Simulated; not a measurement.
# ZnSe: geometry relaxation (part 1 of 3)

- system: ZnSe (P1, 54 atoms in the cell)
- method: DFT PBE, scalar-relativistic, plane waves, PAW, no spin polarisation

The structure derives from a Materials Project entry. It belongs to a series of runs on one base structure; here: the perfect supercell shaken and relaxed.

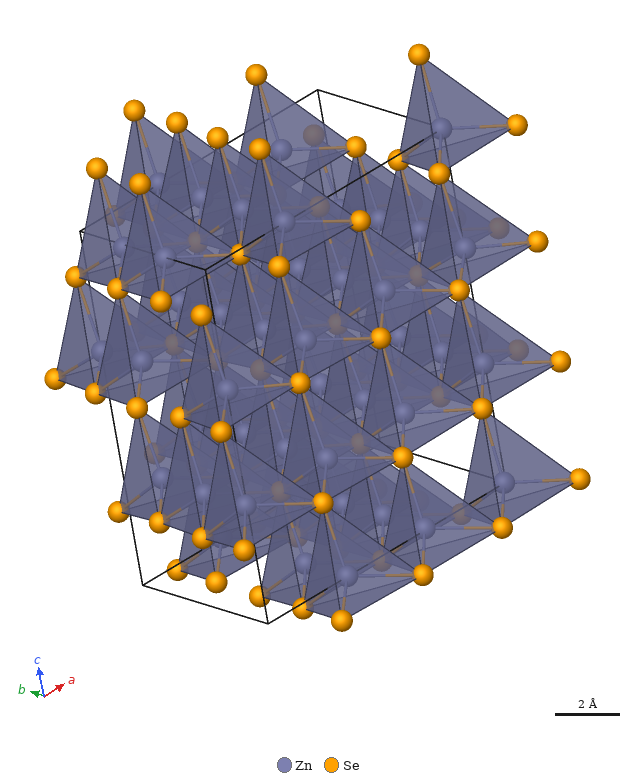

Fig. 1: The starting structure (polyhedral view of the cell of the calculation, set on other vectors, seen slightly off an axis; polyhedra are completed across the faces of the cell). An atom can appear more than once, as a periodic image.

### The input
```yaml
crystal:
  lattice:
    - [8.5976415943, 0.0, 8.5976415943]
    - [8.5976415943, 8.5976415943, 0.0]
    - [0.0, 8.5976415943, 8.5976415943]
  atoms:
    - { symbol: Zn, position: [0.3330438784, 0.3324760729, 0.0004560599] }
    - { symbol: Zn, position: [0.3313514739, 0.6669161042, -0.0047084987] }
    - { symbol: Zn, position: [0.334643678, -0.0032987215, 0.0047035155] }
    - { symbol: Zn, position: [0.6663382019, 0.3398864447, -0.012572133] }
    - { symbol: Zn, position: [0.6636373632, 0.668241515, -0.0011409159] }
    - { symbol: Zn, position: [0.6659094357, 0.0004069143, -0.0042977967] }
    - { symbol: Zn, position: [0.001841446, 0.3317085226, 0.0055788581] }
    - { symbol: Zn, position: [0.0013564905, 0.6631672958, 0.0015549142] }
    - { symbol: Zn, position: [0.0066874376, -0.0021349593, -0.0002784624] }
    - { symbol: Zn, position: [0.3367680606, 0.3343452602, 0.3303731947] }
    - { symbol: Zn, position: [0.3317743462, 0.669659901, 0.328999565] }
    - { symbol: Zn, position: [0.3285067782, 0.0097500605, 0.3242057857] }
    - { symbol: Zn, position: [0.6687163385, 0.3283760607, 0.3381527428] }
    - { symbol: Zn, position: [0.6645439019, 0.6651458262, 0.3283965269] }
    - { symbol: Zn, position: [0.6650153717, -0.0022844829, 0.3405071175] }
    - { symbol: Zn, position: [-0.0033134722, 0.335708799, 0.3332811277] }
    - { symbol: Zn, position: [0.0049904614, 0.6629025346, 0.3356290004] }
    - { symbol: Zn, position: [0.0057770615, 0.0025354818, 0.3294299807] }
    - { symbol: Zn, position: [0.330793281, 0.3327126308, 0.6684255882] }
    - { symbol: Zn, position: [0.3307455331, 0.6721289355, 0.659971543] }
    - { symbol: Zn, position: [0.3319176722, -0.002905603, 0.6759625567] }
    - { symbol: Zn, position: [0.6654959949, 0.3325937102, 0.6686621328] }
    - { symbol: Zn, position: [0.6687889007, 0.6622766343, 0.6688517895] }
    - { symbol: Zn, position: [0.670615521, 0.001557812, 0.6646224769] }
    - { symbol: Zn, position: [0.0004004596, 0.3366150943, 0.6594139969] }
    - { symbol: Zn, position: [-0.0038634855, 0.6626483903, 0.6751686981] }
    - { symbol: Zn, position: [-0.0023142654, 0.0009360238, 0.6679452976] }
    - { symbol: Se, position: [0.2511835309, 0.2539054249, 0.245827253] }
    - { symbol: Se, position: [0.2490601527, 0.5828845098, 0.2465104962] }
    - { symbol: Se, position: [0.2480603707, 0.9196373309, 0.2481933254] }
    - { symbol: Se, position: [0.5760992081, 0.2509315944, 0.2570747224] }
    - { symbol: Se, position: [0.5821370202, 0.577396614, 0.2523636047] }
    - { symbol: Se, position: [0.5789034412, 0.917037396, 0.2516480541] }
    - { symbol: Se, position: [0.9167893799, 0.2532178841, 0.2446068542] }
    - { symbol: Se, position: [0.9166899287, 0.5829493025, 0.2496657622] }
    - { symbol: Se, position: [0.9129057959, 0.9184619277, 0.2496204509] }
    - { symbol: Se, position: [0.248104688, 0.2441435178, 0.5885370204] }
    - { symbol: Se, position: [0.2500615748, 0.5830769367, 0.5877259293] }
    - { symbol: Se, position: [0.2471830525, 0.9086178384, 0.5882694515] }
    - { symbol: Se, position: [0.5912670553, 0.2473199813, 0.583355617] }
    - { symbol: Se, position: [0.585632177, 0.5824121887, 0.5812394128] }
    - { symbol: Se, position: [0.5809813109, 0.9268905666, 0.5827203633] }
    - { symbol: Se, position: [0.9183141708, 0.2457294292, 0.5903348419] }
    - { symbol: Se, position: [0.9162042734, 0.584921852, 0.5857826703] }
    - { symbol: Se, position: [0.9193467079, 0.9152948019, 0.5821962401] }
    - { symbol: Se, position: [0.2484161859, 0.2481188458, 0.9164169318] }
    - { symbol: Se, position: [0.244208126, 0.5865831741, 0.9152600437] }
    - { symbol: Se, position: [0.2518778995, 0.911629368, 0.9133682233] }
    - { symbol: Se, position: [0.5866763559, 0.247966786, 0.9132104805] }
    - { symbol: Se, position: [0.5779271876, 0.5886003937, 0.9175895933] }
    - { symbol: Se, position: [0.5789743015, 0.9240431405, 0.9162682954] }
    - { symbol: Se, position: [0.9138493972, 0.2558297817, 0.9143555876] }
    - { symbol: Se, position: [0.9224230539, 0.5794573367, 0.9118295193] }
    - { symbol: Se, position: [0.9184938379, 0.9162884125, 0.9191668286] }
basis:
  ecutwfc: 420
  xc_grid: 2
kpoints:
  mp_grid: { grid: [2, 2, 2], shift: [0.0, 0.0, 0.0] }
hamiltonian:
  xc: pbe
scf:
  occupations: { method: gaussian, width: 0.02 }
output:
  forces: true
  stress: false
  eigenvalues: true
relax:
  adjacent_minimum: "off"
  f_tol: 0.03
  max_steps: 25
```

Launched with:
```bash
dft run input.yaml --threads 8 --pin off --max-ram 16384MiB --backend cpu --events-out ev --progress --plain --runs-dir out
```

### Log
```
Engine: dft, aarch64-unknown-linux-gnu
Pseudopotentials: kind: paw
Pseudopotential: Zn, paw, valence charge 12, recommended cutoff 420 eV (normal), Zn.paw
Pseudopotential: Se, paw, valence charge 16, recommended cutoff 420 eV (normal), Se.paw
Functional definition: PBE
  parameter kappa = 0.804
  parameter beta = 0.06672455060314922
  exchange = pbe_x(kappa = kappa, mu = beta*pi^2/3)
  correlation = pbe_c(beta = beta)
Crystal: 54 atoms, lattice volume = 1271.066 Å³
Basis set: ecut = 420 eV, 24933 PW (Γ), exchange–correlation on 180×180×180 points (8 copies of the dense FFT grid, shifted against one another)
Bands: 454, of which v1, the nominal top of the filled ones, is band 378 counted from 1 (377 counted from 0)
Symmetry: 1 space group operations
Space group: P1 (ITA 1), of the structure as read, at distance tolerance 1.1e-4 Å
k-points: 8
Non-local potential: Zn, projectors of the file, l = 0: 2, l = 1: 2, l = 2: 3, l = 3: 1
Non-local potential: Se, projectors of the file, l = 0: 2, l = 1: 2, l = 2: 3, l = 3: 1
PAW form: soft (Blöchl's): semilocal exchange-correlation on the pseudo side does not see the compensation charge
PAW one-centre angular grid: Zn, 590 points (default); XC on 64 Gauss nodes
PAW one-centre angular grid: Se, 590 points (default); XC on 64 Gauss nodes
Initial density: superposition of atomic densities (neutral atoms: chi_scale 0, normalization atom), corrected by the library's trained network
Initial wavefunctions: pseudopotential atomic-orbital guess
Functional: x = pbe(κ = 0.804, μ = 0.2195149727645171), c = pbe(β = 0.06672455060314922)
SCF iter   1: F=—  HF=-237316.506115 eV  |F-HF|=—  |Δ(HF+E_count)|=         —  Δρ=7.18e-4  dr2=1.07e-2  ethr=1.77e-3  ⟨swp⟩=6.0  Hψ=14158  notcnv=0  defer=127
preconditioner: auto → Resta (q_TF=auto, 2.502 Å⁻¹)  ε∞=5.5  [insulator: Δε(μ)=1.111 eV  Ē_g=10.817 eV  σ=0.020 eV  W_gap=1.00  n_scr=330 (ndim 8)  ℏωp=23.0 eV  f_vac=0.128  D(μ)=0.00/eV (n_scr^D=0)  ε∞_Penn≈5.5]
SCF iter   2: F=—  HF=-237316.503507 eV  |F-HF|=—  |Δ(HF+E_count)|=   2.61e-3  Δρ=3.83e-4  dr2=2.80e-3  ethr=1.42e-6  ⟨swp⟩=2.0  Hψ=6488  notcnv=0  defer=438
SCF iter   3: F=—  HF=-237316.504162 eV  |F-HF|=—  |Δ(HF+E_count)|=   6.55e-4  Δρ=2.03e-4  dr2=3.65e-4  ethr=3.71e-7  ⟨swp⟩=2.0  Hψ=5333  notcnv=0  defer=438
SCF iter   4: F=—  HF=-237316.504051 eV  |F-HF|=—  |Δ(HF+E_count)|=   1.12e-4  Δρ=7.22e-5  dr2=7.56e-5  ethr=4.82e-8  ⟨swp⟩=2.0  Hψ=5405  notcnv=0  defer=438
SCF iter   5: F=—  HF=-237316.504150 eV  |F-HF|=—  |Δ(HF+E_count)|=   9.93e-5  Δρ=3.67e-5  dr2=1.98e-5  ethr=1.00e-8  ⟨swp⟩=2.0  Hψ=5445  notcnv=0  defer=438
SCF iter   6: F=-237316.504160 eV  HF=-237316.504153 eV  |F-HF|=6.89e-6  |Δ(HF+E_count)|=   2.94e-6  Δρ=1.45e-5  dr2=4.59e-6  ethr=2.61e-9  ⟨swp⟩=12.0  Hψ=18639  notcnv=0
SCF 1 converged in 6 iterations: F = -237316.504160 eV  dr2 = 4.59e-6
  greatest PAW one-centre occupation: 1.000 electrons in one spin orbital (limit 2), on the Se atom at site 29 (counted from 0), in its partial waves of l = 2
relax step   1: F+E_penalty+E_count = -237316.50415983 eV  Δ(F+E_penalty+E_count) = +0.000e0 eV  max|allowed force component| = 1.049e0 eV/Å  Δτ_max = 0.0000 Å  (6 SCF iters, dr2 threshold 2.25e-5 eV, accepted)
Initial density: handed on by an earlier stage of this run
Initial wavefunctions: those handed on with the density
iter 1 solved again at ethr=4.48e-5 eV; its pass at ethr=3.10e-3 eV (dr2=3.39e-1 eV) is discarded
SCF iter   1: F=—  HF=-237317.355243 eV  |F-HF|=—  |Δ(HF+E_count)|=         —  Δρ=6.81e-3  dr2=3.41e-1  ethr=4.48e-5  ⟨swp⟩=1.8  Hψ=10468  notcnv=0  defer=539
preconditioner: auto → Resta (q_TF=auto, 2.502 Å⁻¹)  ε∞=5.5  [insulator: Δε(μ)=1.148 eV  Ē_g=10.823 eV  σ=0.020 eV  W_gap=1.00  n_scr=330 (ndim 8)  ℏωp=23.0 eV  f_vac=0.128  D(μ)=0.00/eV (n_scr^D=0)  ε∞_Penn≈5.5]
SCF iter   2: F=—  HF=-237317.253366 eV  |F-HF|=—  |Δ(HF+E_count)|=   1.02e-1  Δρ=3.31e-3  dr2=7.61e-2  ethr=4.48e-5  ⟨swp⟩=3.8  Hψ=4903  notcnv=0  defer=539
SCF iter   3: F=—  HF=-237317.236686 eV  |F-HF|=—  |Δ(HF+E_count)|=   1.67e-2  Δρ=8.12e-4  dr2=5.92e-3  ethr=1.01e-5  ⟨swp⟩=3.4  Hψ=6526  notcnv=0  defer=539
SCF iter   4: F=—  HF=-237317.235867 eV  |F-HF|=—  |Δ(HF+E_count)|=   8.20e-4  Δρ=4.02e-4  dr2=1.95e-3  ethr=7.84e-7  ⟨swp⟩=2.0  Hψ=5328  notcnv=0  defer=539
SCF iter   5: F=—  HF=-237317.235839 eV  |F-HF|=—  |Δ(HF+E_count)|=   2.77e-5  Δρ=1.65e-4  dr2=3.90e-4  ethr=2.58e-7  ⟨swp⟩=2.0  Hψ=6013  notcnv=0  defer=539
SCF iter   6: F=-237317.235851 eV  HF=-237317.235853 eV  |F-HF|=1.83e-6  |Δ(HF+E_count)|=   1.42e-5  Δρ=5.07e-5  dr2=5.07e-5  ethr=9.11e-9  ⟨swp⟩=8.8  Hψ=18325  notcnv=0
SCF 2 converged in 6 iterations: F = -237317.235851 eV  dr2 = 5.07e-5
relax step   2: F+E_penalty+E_count = -237317.23585117 eV  Δ(F+E_penalty+E_count) = -7.317e-1 eV  max|allowed force component| = 3.510e-1 eV/Å  Δτ_max = 0.1347 Å  (6 SCF iters, dr2 threshold 6.88e-5 eV, accepted)
SCF iter   1: F=—  HF=-237317.417184 eV  |F-HF|=—  |Δ(HF+E_count)|=         —  Δρ=4.89e-3  dr2=1.65e-1  ethr=1.53e-4  ⟨swp⟩=4.4  Hψ=7826  notcnv=0  defer=539
preconditioner: auto → Resta (q_TF=auto, 2.502 Å⁻¹)  ε∞=5.5  [insulator: Δε(μ)=1.154 eV  Ē_g=10.819 eV  σ=0.020 eV  W_gap=1.00  n_scr=330 (ndim 8)  ℏωp=23.0 eV  f_vac=0.130  D(μ)=0.00/eV (n_scr^D=0)  ε∞_Penn≈5.5]
SCF iter   2: F=—  HF=-237317.357861 eV  |F-HF|=—  |Δ(HF+E_count)|=   5.93e-2  Δρ=2.25e-3  dr2=3.21e-2  ethr=2.18e-5  ⟨swp⟩=2.0  Hψ=5962  notcnv=0  defer=539
SCF iter   3: F=—  HF=-237317.348064 eV  |F-HF|=—  |Δ(HF+E_count)|=   9.80e-3  Δρ=4.87e-4  dr2=1.77e-3  ethr=4.25e-6  ⟨swp⟩=2.4  Hψ=6035  notcnv=0  defer=539
SCF iter   4: F=—  HF=-237317.347807 eV  |F-HF|=—  |Δ(HF+E_count)|=   2.57e-4  Δρ=1.92e-4  dr2=3.99e-4  ethr=2.35e-7  ⟨swp⟩=2.0  Hψ=4888  notcnv=0  defer=539
SCF iter   5: F=—  HF=-237317.347983 eV  |F-HF|=—  |Δ(HF+E_count)|=   1.76e-4  Δρ=5.64e-5  dr2=4.87e-5  ethr=5.27e-8  ⟨swp⟩=2.0  Hψ=4821  notcnv=0  defer=539
SCF iter   6: F=-237317.348000 eV  HF=-237317.348004 eV  |F-HF|=4.12e-6  |Δ(HF+E_count)|=   2.09e-5  Δρ=1.85e-5  dr2=6.33e-6  ethr=1.02e-9  ⟨swp⟩=10.2  Hψ=17418  notcnv=0
SCF 3 converged in 6 iterations: F = -237317.348000 eV  dr2 = 6.33e-6
  greatest PAW one-centre occupation: 1.000 electrons in one spin orbital (limit 2), on the Se atom at site 49 (counted from 0), in its partial waves of l = 2
relax step   3: F+E_penalty+E_count = -237317.34799966 eV  Δ(F+E_penalty+E_count) = -1.121e-1 eV  max|allowed force component| = 9.998e-3 eV/Å  Δτ_max = 0.1083 Å  (6 SCF iters, dr2 threshold 7.70e-6 eV, accepted)
iter 1 solved again at ethr=8.38e-10 eV; its pass at ethr=3.10e-3 eV (dr2=6.34e-6 eV) is discarded
SCF iter   1: F=—  HF=-237317.348075 eV  |F-HF|=—  |Δ(HF+E_count)|=         —  Δρ=1.85e-5  dr2=6.34e-6  ethr=8.38e-10  ⟨swp⟩=1.0  Hψ=8432  notcnv=0
preconditioner: auto → Resta (q_TF=auto, 2.502 Å⁻¹)  ε∞=5.5  [insulator: Δε(μ)=1.153 eV  Ē_g=10.811 eV  σ=0.020 eV  W_gap=1.00  n_scr=330 (ndim 8)  ℏωp=23.0 eV  f_vac=0.130  D(μ)=0.00/eV (n_scr^D=0)  ε∞_Penn≈5.5]
SCF iter   2: F=—  HF=-237317.348003 eV  |F-HF|=—  |Δ(HF+E_count)|=   7.19e-5  Δρ=1.07e-5  dr2=2.55e-6  ethr=8.38e-10  ⟨swp⟩=2.0  Hψ=6117  notcnv=0
SCF iter   3: F=—  HF=-237317.348004 eV  |F-HF|=—  |Δ(HF+E_count)|=   6.81e-7  Δρ=7.13e-6  dr2=1.35e-6  ethr=3.38e-10  ⟨swp⟩=2.0  Hψ=4527  notcnv=0
SCF iter   4: F=—  HF=-237317.348005 eV  |F-HF|=—  |Δ(HF+E_count)|=   9.61e-7  Δρ=4.04e-6  dr2=2.73e-7  ethr=1.79e-10  ⟨swp⟩=2.0  Hψ=5507  notcnv=0
SCF iter   5: F=-237317.348005 eV  HF=-237317.348005 eV  |F-HF|=9.95e-9  |Δ(HF+E_count)|=   8.91e-8  Δρ=8.17e-7  dr2=8.62e-9  ethr=1.32e-11  ⟨swp⟩=5.1  Hψ=14369  notcnv=0
SCF 4 converged in 5 iterations: F = -237317.348005 eV  dr2 = 8.62e-9
  greatest PAW one-centre occupation: 1.000 electrons in one spin orbital (limit 2), on the Se atom at site 52 (counted from 0), in its partial waves of l = 2
relax step   4: F+E_penalty+E_count = -237317.34800471 eV  Δ(F+E_penalty+E_count) = -5.047e-6 eV  max|allowed force component| = 9.952e-3 eV/Å  Δτ_max = 0.0000 Å  (5 SCF iters, accepted)
```

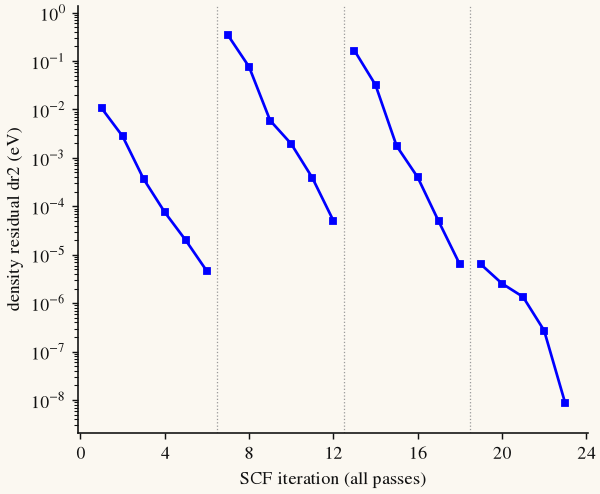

Fig. 2: Convergence of the self-consistent field: density residual dr2 against the SCF iteration. The dotted lines part the SCF passes of the relaxation: geometry steps, rejected trials and re-solves on a re-selected basis. The passes take 6, 6, 6 and 5 iterations.

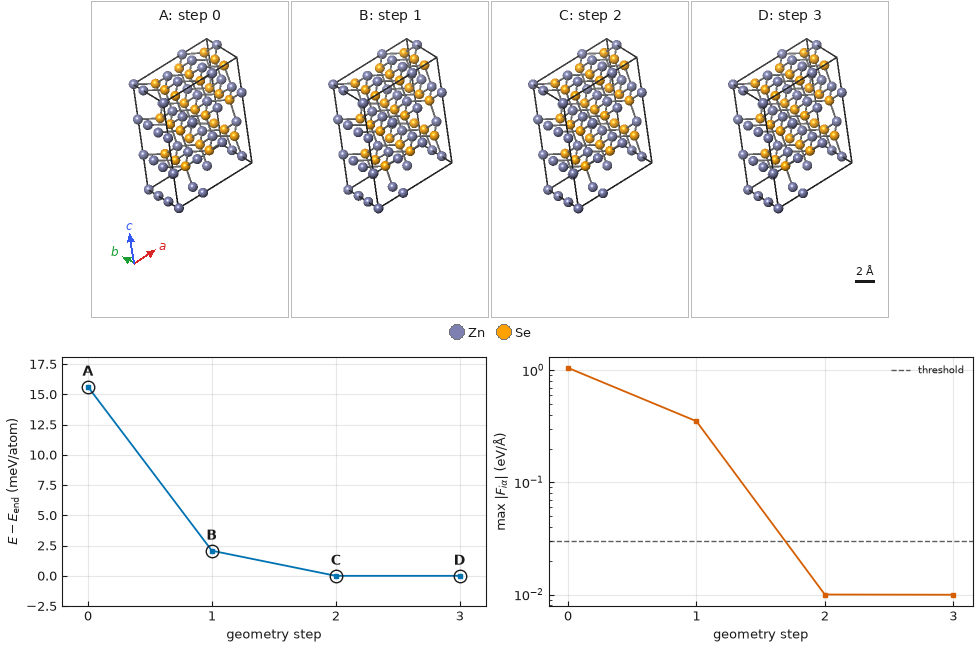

Fig. 3: Frames of the relaxation (ball-and-stick view of the cell of the calculation, seen slightly off an axis) above the curves, on which the letters mark them (the first geometry is step 0 here and step 1 in the log).

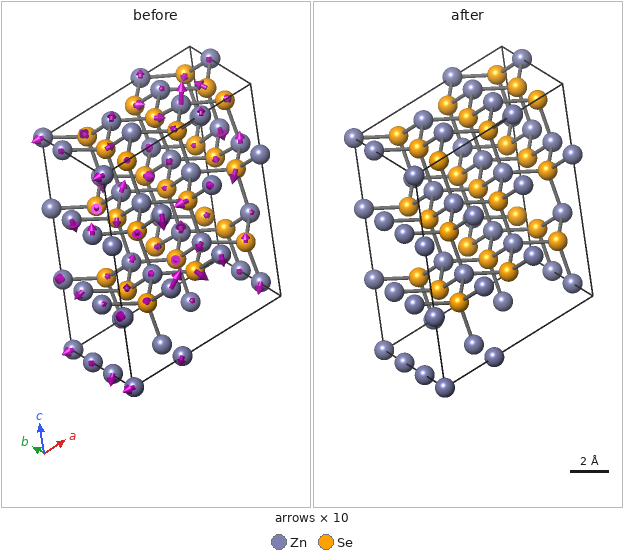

Fig. 4: Before (left) and after (right) the relaxation, at one scale (ball-and-stick view of the cell of the calculation, seen slightly off an axis). The pink arrows give the displacements, magnified 10 times. Zn4 moves most: 0.13 Å. By element the largest moves are Zn 0.13 Å, Se 0.11 Å. The cell stays as it was. Among the contacts that change: Zn4–Se31 2.677 → 2.483 Å, Zn12–Se39 2.625 → 2.483 Å, Zn20–Se39 2.349 → 2.480 Å, Zn21–Se48 2.358 → 2.480 Å. Among the angles that change: Zn4–Se50–Zn23 104.0° → 109.4°, Se43–Zn25–Se44 113.8° → 109.5°, Se33–Zn12–Se39 105.2° → 109.4°. The space group (tolerance 0.01 Å) goes from P1 (No. 1) to F-43m (No. 216). Over 3 geometry steps the energy falls by 15.6 meV per atom. The largest force component goes from 1 to 0.01 eV/Å. (Atoms are counted from 1 in the order of the input.)

```
SCF converged after 5 iterations
Free energy (F): -237317.348005 eV
Harris-Foulkes:  -237317.348005 eV  (|F-HF|=9.95e-9)
Internal energy: -237317.348005 eV  (E = F + TS)
E sigma→0 (E₀):  -237317.348005 eV
Fermi energy:    6.903967 eV
--- Per-component energies (eV) ---
  E_band       = -10570.331450
  E_kinetic    = 6733.166381
  E_local      = -119923.650974  (includes V_loc(G=0)·N_el)
  E_nonlocal   = 505.079869
  E_hartree    = 55493.530484
  E_xc         = -6507.982664
  E_vxc        = -4040.977796  (∫ρ·V_xc dr)
  E_paw        = -100974.344475  (= ΣΔE_a)
  E_vpaw       = -4830.989156  (= ΣTr[D̂ρ^β])
  E_aug_tail   = -0.025245  (compensation charges beyond the density's cutoff)
  E_ewald      = -72643.121381
  E_smearing   = -0.000000  (= −TS)
  E_closure    = 0.000000  (closes the sum)
  Σ components = -237317.348005   (vs F -237317.348005, Δ=0.00e0)
```

Timing: the PBE relaxation behind this (54 atoms in its input) took 5.6 min on 8 threads of Arm Neoverse V1, with a peak memory of 12 GiB. The host was shared, so the time is rough. The program was a development build.
